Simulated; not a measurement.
**Geometry relaxation of SnMoSi (part 1 of 2)**

The run: geometry relaxation of SnMoSi (P4mm, 12 atoms in the cell). Method and program: DFT PBEsol, scalar-relativistic, plane waves, PAW, no spin polarisation.

The structure derives from an entry of the Crystallography Open Database. It belongs to a series of runs on one base structure; here: 4 of 8 Si sites taken by Sn, cell and atoms relaxed. Figures and captions count atoms from 1; the log counts them from 0 in places.

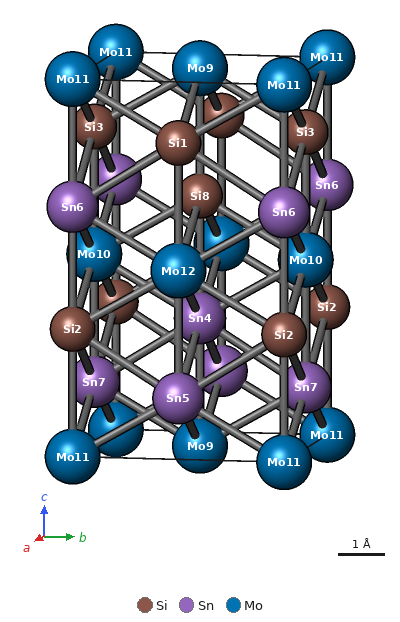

The structure as given in the input (ball-and-stick view of the cell of the calculation, seen slightly off an axis; atoms are numbered from 1 in the order of the input).

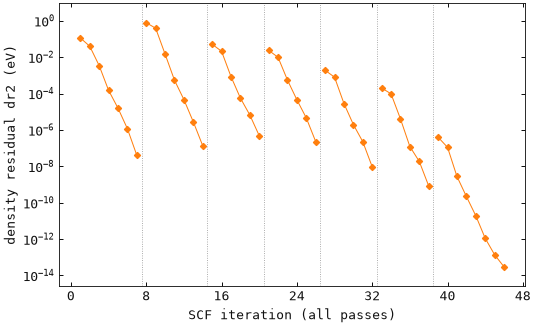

Convergence of the self-consistent field: density residual dr2 against the SCF iteration. The dotted lines part the SCF passes of the relaxation: geometry steps, rejected trials and re-solves on a re-selected basis. The 7 passes take 6 to 8 iterations each, 46 in all.

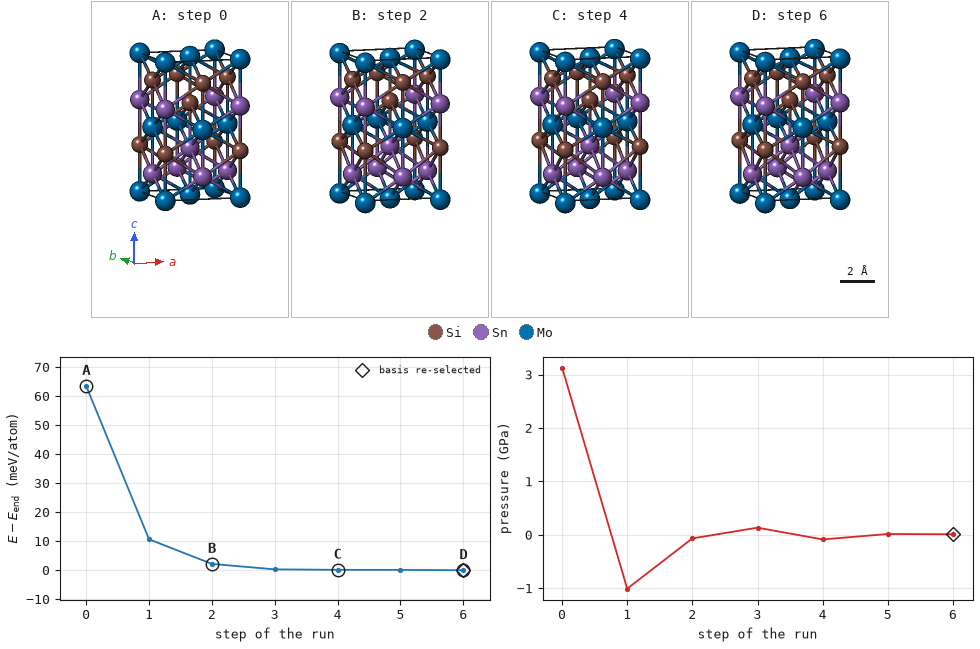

Frames of the relaxation (ball-and-stick view of the cell of the calculation, seen slightly off an axis) above the curves, on which the letters mark them (the first geometry is step 0 here and step 1 in the log).

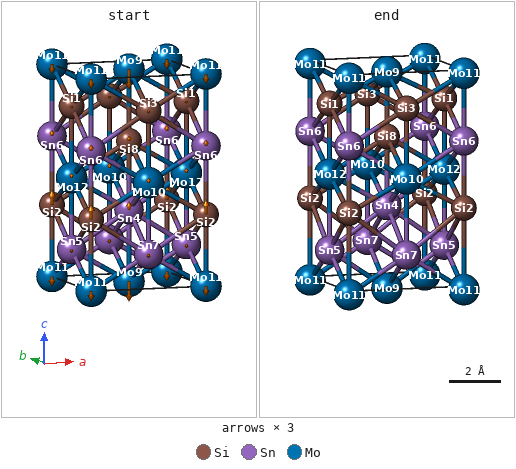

Before (left) and after (right) the relaxation, at one scale (ball-and-stick view of the cell of the calculation, seen slightly off an axis). The orange arrows give the displacements (without the part carried along by the change of the cell), magnified 3 times. Over 5 geometry steps the energy falls by 63.4 meV per atom. The largest force component goes from 3.2 to 0.0039 eV/Å. The pressure goes from 3.13 to 0.01 GPa. The atom that moves furthest relative to the cell is Mo9 (0.27 Å). Largest moves by element: Mo 0.27 Å, Si 0.20 Å, Sn 0.11 Å. Cell: a = b 4.775 → 4.769 Å (−0.1 %), c 8.422 → 8.586 Å (+1.9 %). Volume +1.7 %. Among the contacts that change: Sn4–Mo9 2.847 → 3.284 Å, Si2–Mo11 2.847 → 3.240 Å, Si8–Mo9 2.847 → 2.563 Å, Sn5–Mo12 2.847 → 3.016 Å. The space group stays P4mm (No. 99). A last SCF at the same geometry on a re-selected plane-wave basis shifts the energy by −0.1 meV per atom. (Atoms are counted from 1 in the order of the input.)

The input and output of the run follow.

The input:
```yaml
crystal:
  lattice:
    - [-3.3767327628, -3.3767327628, 0.0]
    - [3.3767327628, -3.3767327628, 0.0]
    - [0.0, 0.0, 8.4220246331]
  atoms:
    - { symbol: Si, position: [0.0, 0.5, 0.8380455835] }
    - { symbol: Si, position: [0.0, 0.0, 0.3380455835] }
    - { symbol: Si, position: [0.5, 0.0, 0.8380455835] }
    - { symbol: Sn, position: [0.5, 0.5, 0.3380455835] }
    - { symbol: Sn, position: [0.0, 0.5, 0.1619544165] }
    - { symbol: Sn, position: [0.0, 0.0, 0.6619544165] }
    - { symbol: Sn, position: [0.5, 0.0, 0.1619544165] }
    - { symbol: Si, position: [0.5, 0.5, 0.6619544165] }
    - { symbol: Mo, position: [0.5, 0.5, 0.0] }
    - { symbol: Mo, position: [0.5, 0.0, 0.5] }
    - { symbol: Mo, position: [1.0, 0.0, 0.0] }
    - { symbol: Mo, position: [1.0, 0.5, 0.5] }
basis:
  ecutwfc: 420
kpoints:
  mp_grid: { grid: [8, 8, 4] }
hamiltonian:
  xc: pbesol
scf:
  occupations: { method: gaussian, width: 0.1 }
output:
  forces: true
  stress: true
  eigenvalues: true
relax:
  adjacent_minimum: "off"
  f_tol: 0.015
  max_steps: 60
  cell: { stress_tol: 0.15 }
```

Launched with:
```bash
dft run input.yaml --threads 2 --pin off --max-ram 5120MiB --backend cpu --events-out ev --progress --plain --runs-dir out
```

Log:
```
Engine: dft, aarch64-unknown-linux-gnu
Pseudopotentials: kind: paw
Pseudopotential: Si, paw, valence charge 4, recommended cutoff 420 eV (normal), Si.paw
Pseudopotential: Sn, paw, valence charge 14, recommended cutoff 420 eV (normal), Sn.paw
Pseudopotential: Mo, paw, valence charge 14, recommended cutoff 420 eV (normal), Mo.paw
Functional definition: PBEsol
  exchange = pbesol_x
  correlation = pbesol_c
Crystal: 12 atoms, lattice volume = 192.061 Å³
Basis set: ecut = 420 eV, 3709 PW (Γ), exchange–correlation on 64×64×120 points (8 copies of the dense FFT grid, shifted against one another)
Bands: 77, of which v1, the nominal top of the filled ones, is band 64 counted from 1 (63 counted from 0)
Symmetry: 8 space group operations
Space group: P4mm (ITA 99), of the structure as read, at distance tolerance 5.8e-5 Å
k-points: 45 of 256 (time reversal used)
Non-local potential: Si, projectors of the file, l = 0: 2, l = 1: 2, l = 2: 2
Non-local potential: Sn, projectors of the file, l = 0: 2, l = 1: 2, l = 2: 2, l = 3: 2
Non-local potential: Mo, projectors of the file, l = 0: 3, l = 1: 2, l = 2: 2, l = 3: 1
PAW form: soft (Blöchl's): semilocal exchange-correlation on the pseudo side does not see the compensation charge
PAW frozen core: Si, regenerated for the run's functional, and the local potential with it (the file was generated under x = pbe(κ = 0.804, μ = 0.2195149727645171), c = pbe(β = 0.06672455060314922))
PAW frozen core: Sn, regenerated for the run's functional, and the local potential with it (the file was generated under x = pbe(κ = 0.804, μ = 0.2195149727645171), c = pbe(β = 0.06672455060314922))
PAW frozen core: Mo, regenerated for the run's functional, and the local potential with it (the file was generated under x = pbe(κ = 0.804, μ = 0.2195149727645171), c = pbe(β = 0.06672455060314922))
PAW one-centre angular grid: Si, 110 points (default); XC on 64 Gauss nodes
PAW one-centre angular grid: Sn, 590 points (default); XC on 64 Gauss nodes
PAW one-centre angular grid: Mo, 590 points (default); XC on 64 Gauss nodes
Initial density: superposition of atomic densities (neutral atoms: chi_scale 0, normalization atom), corrected by the library's trained network
Initial wavefunctions: pseudopotential atomic-orbital guess
Functional: x = pbesol(κ = 0.804, μ = 0.12345679012345678), c = pbesol(β = 0.046)
SCF iter   1: F=—  HF=-45875.765569 eV  |F-HF|=—  |Δ(HF+E_count)|=         —  Δρ=6.10e-3  dr2=1.14e-1  ethr=1.77e-3  ⟨swp⟩=7.0  Hψ=13667  notcnv=0
preconditioner: auto → Kerker (q_TF=auto, 2.550 Å⁻¹)  [metal: Δε(μ)=0.024 eV  Ē_g=13.748 eV  σ=0.100 eV  W_gap=0.13  n_scr=46 (ndim 8)  ℏωp=26.3 eV  f_vac=0.000  D(μ)=1.51/eV (n_scr^D=2)]
SCF iter   2: F=—  HF=-45875.749975 eV  |F-HF|=—  |Δ(HF+E_count)|=   1.56e-2  Δρ=3.06e-3  dr2=3.98e-2  ethr=8.90e-5  ⟨swp⟩=1.0  Hψ=4005  notcnv=0
SCF iter   3: F=—  HF=-45875.743281 eV  |F-HF|=—  |Δ(HF+E_count)|=   6.69e-3  Δρ=5.61e-4  dr2=3.45e-3  ethr=3.11e-5  ⟨swp⟩=2.0  Hψ=4126  notcnv=0
SCF iter   4: F=—  HF=-45875.742768 eV  |F-HF|=—  |Δ(HF+E_count)|=   5.13e-4  Δρ=1.65e-4  dr2=1.51e-4  ethr=2.69e-6  ⟨swp⟩=2.0  Hψ=4338  notcnv=0
SCF iter   5: F=—  HF=-45875.742754 eV  |F-HF|=—  |Δ(HF+E_count)|=   1.34e-5  Δρ=5.04e-5  dr2=1.58e-5  ethr=1.18e-7  ⟨swp⟩=2.0  Hψ=4325  notcnv=0
SCF iter   6: F=—  HF=-45875.743013 eV  |F-HF|=—  |Δ(HF+E_count)|=   2.59e-4  Δρ=1.29e-5  dr2=1.17e-6  ethr=1.24e-8  ⟨swp⟩=2.0  Hψ=4238  notcnv=0
SCF iter   7: F=-45875.743013 eV  HF=-45875.743013 eV  |F-HF|=3.60e-8  |Δ(HF+E_count)|=   2.56e-7  Δρ=4.00e-6  dr2=4.04e-8  ethr=7.81e-11  ⟨swp⟩=10.0  Hψ=16907  notcnv=0
SCF 1 converged in 7 iterations: F = -45875.743013 eV  dr2 = 4.04e-8
  greatest PAW one-centre occupation: 0.999 electrons in one spin orbital (limit 2), on the Mo atom at site 11 (counted from 0), in its partial waves of l = 0
relax step   1: F+E_penalty+E_count = -45875.74301265 eV  Δ(F+E_penalty+E_count) = +0.000e0 eV  max|allowed force component| = 3.186e0 eV/Å  Δτ_max = 0.0000 Å  P = +3.132 GPa  Ω = 192.061 Å³  (7 SCF iters, dr2 threshold 1.00e-7 eV, accepted)
Crystal: 12 atoms, lattice volume = 195.976 Å³
Basis set: ecut = 420 eV, 3801 PW (Γ), exchange–correlation on 64×64×120 points (8 copies of the dense FFT grid, shifted against one another)
Initial density: handed on by an earlier stage of this run
Initial wavefunctions: those handed on with the density
iter 1 solved again at ethr=6.09e-4 eV; its pass at ethr=3.10e-3 eV (dr2=7.80e-1 eV) is discarded
SCF iter   1: F=—  HF=-45876.507253 eV  |F-HF|=—  |Δ(HF+E_count)|=         —  Δρ=1.26e-2  dr2=7.80e-1  ethr=6.09e-4  ⟨swp⟩=1.0  Hψ=19323  notcnv=0
preconditioner: auto → Kerker (q_TF=auto, 2.541 Å⁻¹)  [metal: Δε(μ)=0.042 eV  Ē_g=13.581 eV  σ=0.100 eV  W_gap=0.22  n_scr=46 (ndim 8)  ℏωp=26.0 eV  f_vac=0.000  D(μ)=1.44/eV (n_scr^D=2)]
SCF iter   2: F=—  HF=-45876.436260 eV  |F-HF|=—  |Δ(HF+E_count)|=   7.10e-2  Δρ=7.56e-3  dr2=3.90e-1  ethr=6.09e-4  ⟨swp⟩=1.0  Hψ=3465  notcnv=0
SCF iter   3: F=—  HF=-45876.378587 eV  |F-HF|=—  |Δ(HF+E_count)|=   5.77e-2  Δρ=1.13e-3  dr2=1.49e-2  ethr=3.05e-4  ⟨swp⟩=2.3  Hψ=4950  notcnv=0  defer=1
SCF iter   4: F=—  HF=-45876.376937 eV  |F-HF|=—  |Δ(HF+E_count)|=   1.65e-3  Δρ=3.92e-4  dr2=5.43e-4  ethr=1.17e-5  ⟨swp⟩=2.0  Hψ=4296  notcnv=0  defer=2
SCF iter   5: F=—  HF=-45876.377157 eV  |F-HF|=—  |Δ(HF+E_count)|=   2.20e-4  Δρ=1.03e-4  dr2=4.67e-5  ethr=4.24e-7  ⟨swp⟩=2.0  Hψ=5518  notcnv=0  defer=2
SCF iter   6: F=—  HF=-45876.377147 eV  |F-HF|=—  |Δ(HF+E_count)|=   1.03e-5  Δρ=2.46e-5  dr2=2.78e-6  ethr=3.65e-8  ⟨swp⟩=2.0  Hψ=5508  notcnv=0  defer=2
SCF iter   7: F=-45876.377146 eV  HF=-45876.377146 eV  |F-HF|=1.13e-7  |Δ(HF+E_count)|=   4.76e-7  Δρ=4.62e-6  dr2=1.36e-7  ethr=9.37e-10  ⟨swp⟩=9.4  Hψ=14585  notcnv=0
SCF 2 converged in 7 iterations: F = -45876.377146 eV  dr2 = 1.36e-7
  greatest PAW one-centre occupation: 0.999 electrons in one spin orbital (limit 2), on the Mo atom at site 8 (counted from 0), in its partial waves of l = 0
relax step   2: F+E_penalty+E_count = -45876.37714632 eV  Δ(F+E_penalty+E_count) = -6.341e-1 eV  max|allowed force component| = 7.951e-1 eV/Å  Δτ_max = 0.1970 Å  P = -1.006 GPa  Ω = 195.976 Å³  energy of the carried Pulay correction = -1.839e-3 eV  (7 SCF iters, dr2 threshold 1.20e-6 eV, accepted)
Crystal: 12 atoms, lattice volume = 194.934 Å³
Basis set: ecut = 420 eV, 3781 PW (Γ), exchange–correlation on 64×64×120 points (8 copies of the dense FFT grid, shifted against one another)
iter 1 solved again at ethr=3.96e-5 eV; its pass at ethr=3.10e-3 eV (dr2=5.07e-2 eV) is discarded
SCF iter   1: F=—  HF=-45876.487095 eV  |F-HF|=—  |Δ(HF+E_count)|=         —  Δρ=3.35e-3  dr2=5.12e-2  ethr=3.96e-5  ⟨swp⟩=1.1  Hψ=16164  notcnv=0
preconditioner: auto → Kerker (q_TF=auto, 2.544 Å⁻¹)  [metal: Δε(μ)=0.016 eV  Ē_g=13.621 eV  σ=0.100 eV  W_gap=0.09  n_scr=46 (ndim 8)  ℏωp=26.1 eV  f_vac=0.000  D(μ)=1.65/eV (n_scr^D=2)]
SCF iter   2: F=—  HF=-45876.482157 eV  |F-HF|=—  |Δ(HF+E_count)|=   4.94e-3  Δρ=1.97e-3  dr2=2.11e-2  ethr=3.96e-5  ⟨swp⟩=1.0  Hψ=3465  notcnv=0
SCF iter   3: F=—  HF=-45876.478720 eV  |F-HF|=—  |Δ(HF+E_count)|=   3.44e-3  Δρ=2.78e-4  dr2=8.61e-4  ethr=1.65e-5  ⟨swp⟩=2.0  Hψ=4033  notcnv=0
SCF iter   4: F=—  HF=-45876.478841 eV  |F-HF|=—  |Δ(HF+E_count)|=   1.21e-4  Δρ=9.86e-5  dr2=5.65e-5  ethr=6.72e-7  ⟨swp⟩=2.0  Hψ=4509  notcnv=0
SCF iter   5: F=—  HF=-45876.478831 eV  |F-HF|=—  |Δ(HF+E_count)|=   1.04e-5  Δρ=3.10e-5  dr2=6.66e-6  ethr=4.42e-8  ⟨swp⟩=2.0  Hψ=5363  notcnv=0
SCF iter   6: F=-45876.478829 eV  HF=-45876.478829 eV  |F-HF|=4.07e-7  |Δ(HF+E_count)|=   1.47e-6  Δρ=8.99e-6  dr2=4.85e-7  ethr=9.37e-10  ⟨swp⟩=8.9  Hψ=15408  notcnv=0
SCF 3 converged in 6 iterations: F = -45876.478829 eV  dr2 = 4.85e-7
relax step   3: F+E_penalty+E_count = -45876.47882864 eV  Δ(F+E_penalty+E_count) = -1.017e-1 eV  max|allowed force component| = 3.591e-1 eV/Å  Δτ_max = 0.0969 Å  P = -0.065 GPa  Ω = 194.934 Å³  energy of the carried Pulay correction = -1.353e-3 eV  (6 SCF iters, dr2 threshold 1.20e-6 eV, accepted)
Crystal: 12 atoms, lattice volume = 195.150 Å³
Basis set: ecut = 420 eV, 3797 PW (Γ), exchange–correlation on 64×64×120 points (8 copies of the dense FFT grid, shifted against one another)
iter 1 solved again at ethr=1.86e-5 eV; its pass at ethr=3.10e-3 eV (dr2=2.39e-2 eV) is discarded
SCF iter   1: F=—  HF=-45876.506827 eV  |F-HF|=—  |Δ(HF+E_count)|=         —  Δρ=3.03e-3  dr2=2.38e-2  ethr=1.86e-5  ⟨swp⟩=1.4  Hψ=16049  notcnv=0
preconditioner: auto → Kerker (q_TF=auto, 2.543 Å⁻¹)  [metal: Δε(μ)=0.040 eV  Ē_g=13.614 eV  σ=0.100 eV  W_gap=0.21  n_scr=46 (ndim 8)  ℏωp=26.0 eV  f_vac=0.000  D(μ)=1.38/eV (n_scr^D=2)]
SCF iter   2: F=—  HF=-45876.503436 eV  |F-HF|=—  |Δ(HF+E_count)|=   3.39e-3  Δρ=1.74e-3  dr2=9.80e-3  ethr=1.86e-5  ⟨swp⟩=1.0  Hψ=3465  notcnv=0
SCF iter   3: F=—  HF=-45876.501324 eV  |F-HF|=—  |Δ(HF+E_count)|=   2.11e-3  Δρ=2.24e-4  dr2=5.50e-4  ethr=7.66e-6  ⟨swp⟩=2.0  Hψ=4281  notcnv=0
SCF iter   4: F=—  HF=-45876.501466 eV  |F-HF|=—  |Δ(HF+E_count)|=   1.42e-4  Δρ=9.65e-5  dr2=4.54e-5  ethr=4.30e-7  ⟨swp⟩=2.0  Hψ=4437  notcnv=0
SCF iter   5: F=—  HF=-45876.501460 eV  |F-HF|=—  |Δ(HF+E_count)|=   5.92e-6  Δρ=2.40e-5  dr2=4.55e-6  ethr=3.55e-8  ⟨swp⟩=2.1  Hψ=5327  notcnv=0
SCF iter   6: F=-45876.501459 eV  HF=-45876.501459 eV  |F-HF|=1.87e-7  |Δ(HF+E_count)|=   7.49e-7  Δρ=6.31e-6  dr2=2.28e-7  ethr=9.37e-10  ⟨swp⟩=8.3  Hψ=14503  notcnv=0
SCF 4 converged in 6 iterations: F = -45876.501459 eV  dr2 = 2.28e-7
relax step   4: F+E_penalty+E_count = -45876.50145895 eV  Δ(F+E_penalty+E_count) = -2.263e-2 eV  max|allowed force component| = 1.441e-1 eV/Å  Δτ_max = 0.0455 Å  P = +0.135 GPa  Ω = 195.150 Å³  energy of the carried Pulay correction = -1.454e-3 eV  (6 SCF iters, dr2 threshold 1.20e-6 eV, accepted)
Crystal: 12 atoms, lattice volume = 195.378 Å³
iter 1 solved again at ethr=1.39e-6 eV; its pass at ethr=3.10e-3 eV (dr2=1.78e-3 eV) is discarded
SCF iter   1: F=—  HF=-45876.503515 eV  |F-HF|=—  |Δ(HF+E_count)|=         —  Δρ=6.66e-4  dr2=1.89e-3  ethr=1.39e-6  ⟨swp⟩=2.1  Hψ=15303  notcnv=0
preconditioner: auto → Kerker (q_TF=auto, 2.543 Å⁻¹)  [metal: Δε(μ)=0.038 eV  Ē_g=13.623 eV  σ=0.100 eV  W_gap=0.21  n_scr=46 (ndim 8)  ℏωp=26.0 eV  f_vac=0.000  D(μ)=1.44/eV (n_scr^D=2)]
SCF iter   2: F=—  HF=-45876.503311 eV  |F-HF|=—  |Δ(HF+E_count)|=   2.05e-4  Δρ=3.92e-4  dr2=7.92e-4  ethr=1.39e-6  ⟨swp⟩=1.0  Hψ=3465  notcnv=0
SCF iter   3: F=—  HF=-45876.503385 eV  |F-HF|=—  |Δ(HF+E_count)|=   7.46e-5  Δρ=4.79e-5  dr2=2.83e-5  ethr=6.19e-7  ⟨swp⟩=2.0  Hψ=4318  notcnv=0
SCF iter   4: F=—  HF=-45876.503381 eV  |F-HF|=—  |Δ(HF+E_count)|=   4.64e-6  Δρ=1.98e-5  dr2=1.97e-6  ethr=2.21e-8  ⟨swp⟩=2.0  Hψ=4461  notcnv=0
iter 5 did not close the SCF: its close was put off for the readings that it lacked (scf_convergence_deferred on its scf_iter line)
SCF iter   5: F=-45876.503380 eV  HF=-45876.503381 eV  |F-HF|=1.98e-7  |Δ(HF+E_count)|=   3.13e-7  Δρ=5.94e-6  dr2=2.25e-7  ethr=1.54e-9  ⟨swp⟩=2.0  Hψ=5566  notcnv=0
SCF iter   6: F=-45876.503380 eV  HF=-45876.503380 eV  |F-HF|=7.12e-9  |Δ(HF+E_count)|=   4.05e-8  Δρ=1.43e-6  dr2=9.41e-9  ethr=1.76e-10  ⟨swp⟩=3.3  Hψ=11461  notcnv=0
SCF 5 converged in 6 iterations: F = -45876.503380 eV  dr2 = 9.41e-9
relax step   5: F+E_penalty+E_count = -45876.50338049 eV  Δ(F+E_penalty+E_count) = -1.922e-3 eV  max|allowed force component| = 4.156e-2 eV/Å  Δτ_max = 0.0135 Å  P = -0.085 GPa  Ω = 195.378 Å³  energy of the carried Pulay correction = -1.560e-3 eV  (6 SCF iters, dr2 threshold 1.20e-6 eV, accepted)
Crystal: 12 atoms, lattice volume = 195.277 Å³
iter 1 solved again at ethr=1.49e-7 eV; its pass at ethr=3.10e-3 eV (dr2=1.91e-4 eV) is discarded
SCF iter   1: F=—  HF=-45876.503350 eV  |F-HF|=—  |Δ(HF+E_count)|=         —  Δρ=1.87e-4  dr2=2.01e-4  ethr=1.49e-7  ⟨swp⟩=2.2  Hψ=14943  notcnv=0
preconditioner: auto → Kerker (q_TF=auto, 2.543 Å⁻¹)  [metal: Δε(μ)=0.037 eV  Ē_g=13.624 eV  σ=0.100 eV  W_gap=0.20  n_scr=46 (ndim 8)  ℏωp=26.0 eV  f_vac=0.000  D(μ)=1.46/eV (n_scr^D=2)]
SCF iter   2: F=—  HF=-45876.503336 eV  |F-HF|=—  |Δ(HF+E_count)|=   1.32e-5  Δρ=1.12e-4  dr2=9.67e-5  ethr=1.49e-7  ⟨swp⟩=1.0  Hψ=3465  notcnv=0
SCF iter   3: F=—  HF=-45876.503552 eV  |F-HF|=—  |Δ(HF+E_count)|=   2.15e-4  Δρ=1.64e-5  dr2=4.05e-6  ethr=7.56e-8  ⟨swp⟩=2.0  Hψ=4206  notcnv=0
SCF iter   4: F=—  HF=-45876.503551 eV  |F-HF|=—  |Δ(HF+E_count)|=   5.31e-7  Δρ=6.82e-6  dr2=1.22e-7  ethr=3.17e-9  ⟨swp⟩=2.0  Hψ=4350  notcnv=0
iter 5 did not close the SCF: its close was put off for the readings that it lacked (scf_convergence_deferred on its scf_iter line)
SCF iter   5: F=-45876.503551 eV  HF=-45876.503551 eV  |F-HF|=1.63e-8  |Δ(HF+E_count)|=   2.62e-8  Δρ=1.97e-6  dr2=1.85e-8  ethr=9.53e-11  ⟨swp⟩=2.0  Hψ=5349  notcnv=0
SCF iter   6: F=-45876.503551 eV  HF=-45876.503551 eV  |F-HF|=5.46e-10  |Δ(HF+E_count)|=   4.18e-9  Δρ=5.27e-7  dr2=8.32e-10  ethr=1.45e-11  ⟨swp⟩=2.5  Hψ=11176  notcnv=0
SCF 6 converged in 6 iterations: F = -45876.503551 eV  dr2 = 8.32e-10
relax step   6: F+E_penalty+E_count = -45876.50355094 eV  Δ(F+E_penalty+E_count) = -1.705e-4 eV  max|allowed force component| = 3.921e-3 eV/Å  Δτ_max = 0.0022 Å  P = +0.017 GPa  Ω = 195.277 Å³  energy of the carried Pulay correction = -1.513e-3 eV  (6 SCF iters, dr2 threshold 1.08e-7 eV, accepted)
Initial wavefunctions: pseudopotential atomic-orbital guess (no wavefunctions were taken with the density)
iter 1 solved again at ethr=1.75e-7 eV; its pass at ethr=3.10e-3 eV (dr2=2.24e-4 eV) is discarded
```

The PBEsol cell relaxation behind this (12 atoms in its input) took 4.8 min (wall time) on 2 threads of Arm Neoverse V1, with a peak memory of 0.87 GiB. The host was shared, so the time is rough. The program was a development build.
